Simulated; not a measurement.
# Run report: LaPt2B2C, geometry relaxation (part 1 of 2)

The run: geometry relaxation of LaPt2B2C (I4/mmm, 6 atoms in the cell). Method and program: DFT, r2SCAN, plane waves, PAW, no spin polarisation.

The structure derives from a Materials Project entry. Figures and captions count atoms from 1; the log counts them from 0 in places.

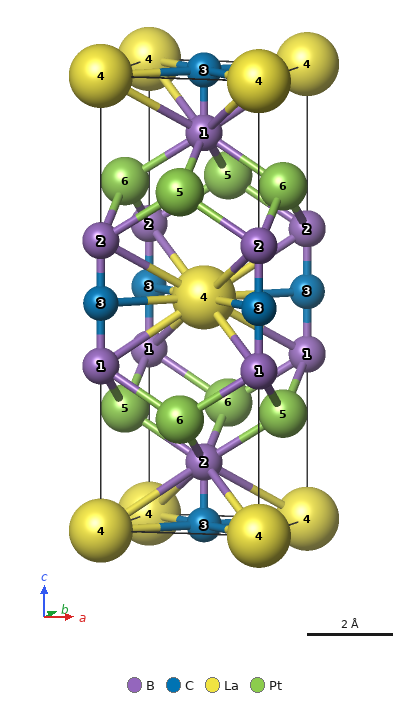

**Figure 1.** The input geometry (ball-and-stick view of the cell 2 times as large as that of the calculation, set on its symmetry axes, seen slightly off an axis; atoms are numbered from 1 in the order of the input). An atom can appear more than once, as a periodic image.

## Input file
```yaml
crystal:
  lattice:
    - [-1.9558767, 1.9558767, 5.41182273]
    - [1.9558767, -1.9558767, 5.41182273]
    - [1.9558767, 1.9558767, -5.41182273]
  atoms:
    - { symbol: B, position: [0.362185, 0.362185, 0.0] }
    - { symbol: B, position: [0.637815, 0.637815, 0.0] }
    - { symbol: C, position: [0.5, 0.5, 0.0] }
    - { symbol: La, position: [0.0, 0.0, 0.0] }
    - { symbol: Pt, position: [0.75, 0.25, 0.5] }
    - { symbol: Pt, position: [0.25, 0.75, 0.5] }
basis:
  ecutwfc: 500
kpoints:
  mp_grid: { grid: [12, 12, 12] }
hamiltonian:
  xc: r2scan
scf:
  occupations: { method: gaussian, width: 0.05 }
  initial_density: { chi_scale: 0.1 }
output:
  forces: true
  eigenvalues: true
  stress: true
relax:
  adjacent_minimum: "off"
  f_tol: 0.1
  max_steps: 80
  cell: { stress_tol: 0.05 }
  max_displacement: 0.3
```

Run on 8 threads of Arm Neoverse V1, 24 GiB of memory available, shared host.

Launched with:
```bash
dft run input.yaml --threads 8 --pin off --max-ram 14336MiB --backend cpu --events-out ev --progress --plain --runs-dir out
```

## What the program printed
```
basis.fft_grid_basis auto: the FFT boxes are laid along the combinations [[1, 0, 1], [0, 1, 1], [0, 0, 1]] of the cell's own vectors, 3.912, 3.912 and 6.078 Å long. The dense box has 30×30×45 points. Along the cell's own vectors, as sized, it would have 45×45×45, 2.25 times as many. Of the 16 symmetry operations that the crystal satisfies within crystal.symmetry.tolerance (time reversal apart; of a slab, those that keep its plane) the dense box along the cell's own vectors carries 16, and the one as laid loses 12 of those. basis.fft_grid_basis: typed keeps the cell's own vectors: state it where this run's energies or levels are differenced outside the engine with another run's, or held beside a run that keeps those vectors.
Engine: dft, aarch64-unknown-linux-gnu
Pseudopotentials: kind: paw
Pseudopotential: B, paw, valence charge 3, recommended cutoff 500 eV (meta_gga), B.paw
Pseudopotential: C, paw, valence charge 4, recommended cutoff 500 eV (meta_gga), C.paw
Pseudopotential: La, paw, valence charge 11, recommended cutoff 500 eV (meta_gga), La.paw
Pseudopotential: Pt, paw, valence charge 18, recommended cutoff 500 eV (meta_gga), Pt.paw
Functional definition: r2SCAN
  parameter k0 = 0.174
  parameter k1 = 0.065
  parameter a1 = 4.9479
  exchange = r2scan_x(k0 = k0, k1 = k1, a1 = a1)
  correlation = r2scan_c
Crystal: 6 atoms, lattice volume = 82.811 Å³
Basis set: ecut = 500 eV, 2067 PW (Γ), FFT grids on a1+a3, a2+a3, a3, exchange–correlation on 120×120×180 points (64 copies of the dense FFT grid, shifted against one another)
Bands: 35, of which v1, the nominal top of the filled ones, is band 29 counted from 1 (28 counted from 0)
Symmetry: 16 space group operations
Space group: I4/mmm (ITA 139), of the structure as read, at distance tolerance 4.4e-5 Å
k-points: 163 of 1728
Non-local potential: B, projectors of the file, l = 0: 2, l = 1: 2, l = 2: 1
Non-local potential: C, projectors of the file, l = 0: 2, l = 1: 2, l = 2: 1
Non-local potential: La, projectors of the file, l = 0: 3, l = 1: 2, l = 2: 2, l = 3: 3
Non-local potential: Pt, projectors of the file, l = 0: 3, l = 1: 2, l = 2: 2, l = 3: 1
PAW form: soft (Blöchl's): semilocal exchange-correlation on the pseudo side does not see the compensation charge
PAW frozen core: B, regenerated for the run's functional (the file was generated under x = pbe(κ = 0.804, μ = 0.2195149727645171), c = pbe(β = 0.06672455060314922))
PAW frozen core: C, regenerated for the run's functional (the file was generated under x = pbe(κ = 0.804, μ = 0.2195149727645171), c = pbe(β = 0.06672455060314922))
PAW frozen core: La, regenerated for the run's functional (the file was generated under x = pbe(κ = 0.804, μ = 0.2195149727645171), c = pbe(β = 0.06672455060314922))
PAW frozen core: Pt, regenerated for the run's functional (the file was generated under x = pbe(κ = 0.804, μ = 0.2195149727645171), c = pbe(β = 0.06672455060314922))
PAW one-centre angular grid: B, 302 points (default); XC on 160 Gauss nodes
PAW one-centre angular grid: C, 302 points (default); XC on 239 of its mesh's 2573 points in the sphere
PAW one-centre angular grid: La, 974 points (default); XC on 160 Gauss nodes
PAW one-centre angular grid: Pt, 590 points (default); XC on 160 Gauss nodes
Initial density: superposition of atomic densities (chi_scale 0.1, normalization cell, long waves kept (reshape's long-wave potential 0.00 eV rms))
Initial wavefunctions: pseudopotential atomic-orbital guess
Functional: x = r2scan, c = r2scan; τ floored in thin density (d = 2e-4 eV/Å³)
SCF iter   1: F=—  HF=-31920.786532 eV  |F-HF|=—  |Δ(HF+E_count)|=         —  Δρ=2.70e-1  dr2=1.62e2  dr2_τ=5.74e0  ethr=3.10e-3  ⟨swp⟩=5.0  Hψ=20148  notcnv=0
preconditioner: auto → Kerker (q_TF=auto, 2.564 Å⁻¹)  [metal: Δε(μ)=0.001 eV  Ē_g=7.609 eV  σ=0.050 eV  W_gap=0.02  n_scr=32 (ndim 8)  ℏωp=25.5 eV  f_vac=0.000  D(μ)=10.36/eV (n_scr^D=156)]
SCF iter   2: F=—  HF=-31908.320299 eV  |F-HF|=—  |Δ(HF+E_count)|=    1.25e1  Δρ=8.37e-2  dr2=6.38e0  dr2_τ=6.00e0  ethr=3.10e-3  ⟨swp⟩=7.6  Hψ=19575  notcnv=0  defer=182
SCF iter   3: F=—  HF=-31907.926142 eV  |F-HF|=—  |Δ(HF+E_count)|=   3.94e-1  Δρ=4.66e-2  dr2=2.01e0  dr2_τ=8.08e-2  ethr=3.10e-3  ⟨swp⟩=4.5  Hψ=12463  notcnv=0  defer=288
SCF iter   4: F=—  HF=-31907.357209 eV  |F-HF|=—  |Δ(HF+E_count)|=   5.69e-1  Δρ=9.79e-3  dr2=2.21e-1  dr2_τ=1.47e-2  ethr=3.10e-3  ⟨swp⟩=5.5  Hψ=15521  notcnv=0  defer=309
SCF iter   5: F=—  HF=-31907.341294 eV  |F-HF|=—  |Δ(HF+E_count)|=   1.59e-2  Δρ=5.47e-3  dr2=8.30e-2  dr2_τ=2.33e-3  ethr=3.88e-4  ⟨swp⟩=3.7  Hψ=7472  notcnv=0  defer=309
SCF iter   6: F=—  HF=-31907.330076 eV  |F-HF|=—  |Δ(HF+E_count)|=   1.12e-2  Δρ=2.10e-3  dr2=1.15e-2  dr2_τ=2.53e-4  ethr=1.46e-4  ⟨swp⟩=3.5  Hψ=7630  notcnv=0  defer=310
SCF iter   7: F=—  HF=-31907.328481 eV  |F-HF|=—  |Δ(HF+E_count)|=   1.59e-3  Δρ=1.07e-3  dr2=1.86e-3  dr2_τ=8.63e-5  ethr=2.02e-5  ⟨swp⟩=2.8  Hψ=8412  notcnv=0  defer=312
SCF iter   8: F=—  HF=-31907.328069 eV  |F-HF|=—  |Δ(HF+E_count)|=   4.12e-4  Δρ=1.71e-4  dr2=3.07e-5  dr2_τ=9.23e-7  ethr=3.27e-6  ⟨swp⟩=2.3  Hψ=9633  notcnv=0  defer=314
SCF iter   9: F=—  HF=-31907.328072 eV  |F-HF|=—  |Δ(HF+E_count)|=   3.10e-6  Δρ=4.04e-5  dr2=2.04e-6  dr2_τ=1.68e-7  ethr=5.38e-8  ⟨swp⟩=2.0  Hψ=9064  notcnv=0  defer=313
SCF iter  10: F=-31907.328072 eV  HF=-31907.328072 eV  |F-HF|=9.12e-9  |Δ(HF+E_count)|=   1.69e-7  Δρ=8.25e-6  dr2=4.65e-8  dr2_τ=1.72e-9  ethr=1.75e-10  ⟨swp⟩=12.1  Hψ=38144  notcnv=0
SCF 1 converged in 10 iterations: F = -31907.328072 eV  dr2 = 4.65e-8
  greatest PAW one-centre occupation: 1.000 electrons in one spin orbital (limit 2), on the Pt atom at site 5 (counted from 0), in its partial waves of l = 0
relax step   1: F+E_penalty+E_count = -31907.32807202 eV  Δ(F+E_penalty+E_count) = +0.000e0 eV  max|allowed force component| = 3.863e-2 eV/Å  Δτ_max = 0.0000 Å  P = -4.100 GPa  Ω = 82.811 Å³  (10 SCF iters, dr2 threshold 1.00e-7 eV, accepted)
Crystal: 6 atoms, lattice volume = 79.521 Å³
Basis set: ecut = 500 eV, 1983 PW (Γ), FFT grids on a1+a3, a2+a3, a3, exchange–correlation on 120×120×180 points (64 copies of the dense FFT grid, shifted against one another)
Initial density: handed on by an earlier stage of this run
Initial wavefunctions: those handed on with the density
iter 1 solved again at ethr=5.76e-4 eV; its pass at ethr=3.10e-3 eV (dr2=3.28e-1 eV) is discarded
SCF iter   1: F=—  HF=-31907.255938 eV  |F-HF|=—  |Δ(HF+E_count)|=         —  Δρ=1.29e-2  dr2=3.45e-1  dr2_τ=1.05e-1  ethr=5.76e-4  ⟨swp⟩=1.0  Hψ=31139  notcnv=0
preconditioner: auto → Kerker (q_TF=auto, 2.581 Å⁻¹)  [metal: Δε(μ)=0.003 eV  Ē_g=9.298 eV  σ=0.050 eV  W_gap=0.03  n_scr=24 (ndim 8)  ℏωp=26.0 eV  f_vac=0.000  D(μ)=2.92/eV (n_scr^D=24)]
SCF iter   2: F=—  HF=-31907.335640 eV  |F-HF|=—  |Δ(HF+E_count)|=   7.97e-2  Δρ=3.90e-3  dr2=3.60e-2  dr2_τ=8.19e-3  ethr=5.76e-4  ⟨swp⟩=2.3  Hψ=8618  notcnv=0
SCF iter   3: F=—  HF=-31907.330928 eV  |F-HF|=—  |Δ(HF+E_count)|=   4.71e-3  Δρ=2.07e-3  dr2=9.97e-3  dr2_τ=2.30e-4  ethr=6.31e-5  ⟨swp⟩=2.1  Hψ=6623  notcnv=0
SCF iter   4: F=—  HF=-31907.328940 eV  |F-HF|=—  |Δ(HF+E_count)|=   1.99e-3  Δρ=6.23e-4  dr2=9.79e-4  dr2_τ=6.24e-5  ethr=1.75e-5  ⟨swp⟩=2.2  Hψ=7912  notcnv=0  defer=2
SCF iter   5: F=—  HF=-31907.328765 eV  |F-HF|=—  |Δ(HF+E_count)|=   1.76e-4  Δρ=2.81e-4  dr2=1.06e-4  dr2_τ=1.06e-5  ethr=1.72e-6  ⟨swp⟩=2.0  Hψ=8511  notcnv=0  defer=14
SCF iter   6: F=—  HF=-31907.328769 eV  |F-HF|=—  |Δ(HF+E_count)|=   4.41e-6  Δρ=6.20e-5  dr2=2.91e-6  dr2_τ=1.75e-7  ethr=1.86e-7  ⟨swp⟩=2.0  Hψ=8550  notcnv=0  defer=15
SCF iter   7: F=—  HF=-31907.328771 eV  |F-HF|=—  |Δ(HF+E_count)|=   1.71e-6  Δρ=2.52e-5  dr2=6.16e-7  dr2_τ=6.21e-8  ethr=1.05e-9  ⟨swp⟩=9.4  Hψ=28180  notcnv=0
SCF iter   8: F=-31907.328771 eV  HF=-31907.328771 eV  |F-HF|=9.44e-9  |Δ(HF+E_count)|=   1.37e-8  Δρ=5.85e-6  dr2=3.62e-8  dr2_τ=3.69e-9  ethr=1.05e-9  ⟨swp⟩=5.0  Hψ=23492  notcnv=0
SCF 2 converged in 8 iterations: F = -31907.328771 eV  dr2 = 3.62e-8
relax step   2: F+E_penalty+E_count = -31907.32877066 eV  Δ(F+E_penalty+E_count) = -6.986e-4 eV  max|allowed force component| = 4.399e-2 eV/Å  Δτ_max = 0.0010 Å  P = +4.014 GPa  Ω = 79.521 Å³  energy of the carried Pulay correction = +9.972e-4 eV  (8 SCF iters, dr2 threshold 6.00e-7 eV, rejected (line search))
Crystal: 6 atoms, lattice volume = 81.145 Å³
Basis set: ecut = 500 eV, 2003 PW (Γ), FFT grids on a1+a3, a2+a3, a3, exchange–correlation on 120×120×180 points (64 copies of the dense FFT grid, shifted against one another)
iter 1 solved again at ethr=1.69e-4 eV; its pass at ethr=3.10e-3 eV (dr2=9.62e-2 eV) is discarded
SCF iter   1: F=—  HF=-31907.326719 eV  |F-HF|=—  |Δ(HF+E_count)|=         —  Δρ=7.07e-3  dr2=1.02e-1  dr2_τ=3.12e-2  ethr=1.69e-4  ⟨swp⟩=1.0  Hψ=31104  notcnv=0
preconditioner: auto → Kerker (q_TF=auto, 2.572 Å⁻¹)  [metal: Δε(μ)=0.008 eV  Ē_g=9.287 eV  σ=0.050 eV  W_gap=0.09  n_scr=32 (ndim 8)  ℏωp=25.7 eV  f_vac=0.000  D(μ)=3.67/eV (n_scr^D=32)]
SCF iter   2: F=—  HF=-31907.353130 eV  |F-HF|=—  |Δ(HF+E_count)|=   2.64e-2  Δρ=2.16e-3  dr2=9.51e-3  dr2_τ=2.65e-3  ethr=1.69e-4  ⟨swp⟩=2.1  Hψ=8641  notcnv=0
SCF iter   3: F=—  HF=-31907.351928 eV  |F-HF|=—  |Δ(HF+E_count)|=   1.20e-3  Δρ=1.15e-3  dr2=2.99e-3  dr2_τ=7.33e-5  ethr=1.67e-5  ⟨swp⟩=2.0  Hψ=6110  notcnv=0
SCF iter   4: F=—  HF=-31907.351370 eV  |F-HF|=—  |Δ(HF+E_count)|=   5.58e-4  Δρ=3.41e-4  dr2=2.48e-4  dr2_τ=1.64e-5  ethr=5.25e-6  ⟨swp⟩=2.1  Hψ=7613  notcnv=0
SCF iter   5: F=—  HF=-31907.351332 eV  |F-HF|=—  |Δ(HF+E_count)|=   3.82e-5  Δρ=1.45e-4  dr2=3.05e-5  dr2_τ=2.98e-6  ethr=4.36e-7  ⟨swp⟩=2.0  Hψ=8528  notcnv=0
SCF iter   6: F=—  HF=-31907.351331 eV  |F-HF|=—  |Δ(HF+E_count)|=   1.69e-6  Δρ=3.22e-5  dr2=8.23e-7  dr2_τ=4.35e-8  ethr=5.35e-8  ⟨swp⟩=2.1  Hψ=8507  notcnv=0
SCF iter   7: F=—  HF=-31907.351332 eV  |F-HF|=—  |Δ(HF+E_count)|=   1.55e-6  Δρ=1.26e-5  dr2=1.60e-7  dr2_τ=1.52e-8  ethr=1.44e-9  ⟨swp⟩=2.0  Hψ=8742  notcnv=0
SCF iter   8: F=—  HF=-31907.351332 eV  |F-HF|=—  |Δ(HF+E_count)|=   2.56e-9  Δρ=3.16e-6  dr2=1.15e-8  dr2_τ=7.31e-10  ethr=2.81e-10  ⟨swp⟩=2.0  Hψ=8081  notcnv=0
SCF iter   9: F=—  HF=-31907.351332 eV  |F-HF|=—  |Δ(HF+E_count)|=   1.96e-9  Δρ=5.55e-7  dr2=2.35e-10  dr2_τ=1.35e-11  ethr=2.02e-11  ⟨swp⟩=2.0  Hψ=8472  notcnv=0
SCF iter  10: F=-31907.351332 eV  HF=-31907.351332 eV  |F-HF|=3.64e-12  |Δ(HF+E_count)|=  2.29e-10  Δρ=1.27e-7  dr2=1.11e-11  dr2_τ=3.78e-13  ethr=1.00e-12  ⟨swp⟩=6.7  Hψ=27365  notcnv=0
SCF 3 converged in 10 iterations: F = -31907.351332 eV  dr2 = 1.11e-11
relax step   3: F+E_penalty+E_count = -31907.35133208 eV  Δ(F+E_penalty+E_count) = -2.326e-2 eV  max|allowed force component| = 3.460e-2 eV/Å  Δτ_max = 0.0026 Å  P = -0.243 GPa  Ω = 81.145 Å³  energy of the carried Pulay correction = +4.931e-4 eV  (10 SCF iters, accepted)
Crystal: 6 atoms, lattice volume = 81.130 Å³
iter 1 solved again at ethr=9.41e-8 eV; its pass at ethr=3.10e-3 eV (dr2=5.36e-5 eV) is discarded
SCF iter   1: F=—  HF=-31907.351403 eV  |F-HF|=—  |Δ(HF+E_count)|=         —  Δρ=2.34e-4  dr2=5.10e-5  dr2_τ=1.24e-5  ethr=9.41e-8  ⟨swp⟩=2.0  Hψ=26278  notcnv=0
preconditioner: auto → Kerker (q_TF=auto, 2.572 Å⁻¹)  [metal: Δε(μ)=0.002 eV  Ē_g=9.250 eV  σ=0.050 eV  W_gap=0.02  n_scr=32 (ndim 8)  ℏωp=25.7 eV  f_vac=0.000  D(μ)=3.36/eV (n_scr^D=32)]
SCF iter   2: F=—  HF=-31907.351398 eV  |F-HF|=—  |Δ(HF+E_count)|=   5.28e-6  Δρ=1.10e-4  dr2=8.55e-6  dr2_τ=5.81e-7  ethr=8.94e-8  ⟨swp⟩=2.0  Hψ=8350  notcnv=0
SCF iter   3: F=—  HF=-31907.351396 eV  |F-HF|=—  |Δ(HF+E_count)|=   1.94e-6  Δρ=2.82e-5  dr2=4.64e-7  dr2_τ=6.75e-8  ethr=1.50e-8  ⟨swp⟩=2.0  Hψ=8396  notcnv=0
SCF iter   4: F=-31907.351396 eV  HF=-31907.351396 eV  |F-HF|=2.28e-8  |Δ(HF+E_count)|=   6.04e-8  Δρ=7.63e-6  dr2=6.42e-8  dr2_τ=1.11e-8  ethr=5.92e-10  ⟨swp⟩=5.1  Hψ=23750  notcnv=0
SCF 4 converged in 4 iterations: F = -31907.351396 eV  dr2 = 6.42e-8
relax step   4: F+E_penalty+E_count = -31907.35139599 eV  Δ(F+E_penalty+E_count) = -6.391e-5 eV  max|allowed force component| = 8.063e-4 eV/Å  Δτ_max = 0.0012 Å  P = -0.177 GPa  Ω = 81.130 Å³  energy of the carried Pulay correction = +4.975e-4 eV  (4 SCF iters, dr2 threshold 3.37e-7 eV, accepted)
Crystal: 6 atoms, lattice volume = 81.056 Å³
iter 1 solved again at ethr=2.83e-7 eV; its pass at ethr=3.10e-3 eV (dr2=1.61e-4 eV) is discarded
SCF iter   1: F=—  HF=-31907.351414 eV  |F-HF|=—  |Δ(HF+E_count)|=         —  Δρ=2.70e-4  dr2=1.55e-4  dr2_τ=5.14e-5  ethr=2.83e-7  ⟨swp⟩=2.0  Hψ=28069  notcnv=0
preconditioner: auto → Kerker (q_TF=auto, 2.573 Å⁻¹)  [metal: Δε(μ)=0.007 eV  Ē_g=9.254 eV  σ=0.050 eV  W_gap=0.07  n_scr=32 (ndim 8)  ℏωp=25.8 eV  f_vac=0.000  D(μ)=3.33/eV (n_scr^D=32)]
SCF iter   2: F=—  HF=-31907.351465 eV  |F-HF|=—  |Δ(HF+E_count)|=   5.18e-5  Δρ=8.49e-5  dr2=1.40e-5  dr2_τ=4.10e-6  ethr=2.72e-7  ⟨swp⟩=2.0  Hψ=7604  notcnv=0
SCF iter   3: F=—  HF=-31907.351460 eV  |F-HF|=—  |Δ(HF+E_count)|=   5.13e-6  Δρ=4.93e-5  dr2=4.77e-6  dr2_τ=9.74e-8  ethr=2.45e-8  ⟨swp⟩=1.9  Hψ=6279  notcnv=0
SCF iter   4: F=—  HF=-31907.351459 eV  |F-HF|=—  |Δ(HF+E_count)|=   1.02e-6  Δρ=1.10e-5  dr2=3.45e-7  dr2_τ=2.27e-8  ethr=8.36e-9  ⟨swp⟩=2.1  Hψ=8270  notcnv=0
SCF iter   5: F=-31907.351459 eV  HF=-31907.351459 eV  |F-HF|=1.89e-8  |Δ(HF+E_count)|=   3.98e-8  Δρ=5.24e-6  dr2=4.23e-8  dr2_τ=3.43e-9  ethr=1.73e-10  ⟨swp⟩=6.1  Hψ=23942  notcnv=0
SCF 5 converged in 5 iterations: F = -31907.351459 eV  dr2 = 4.23e-8
```

The run behind this (6 atoms in its input) took 53 s on 8 threads of Arm Neoverse V1. The machine was shared, so the time is rough. The program was a development build.
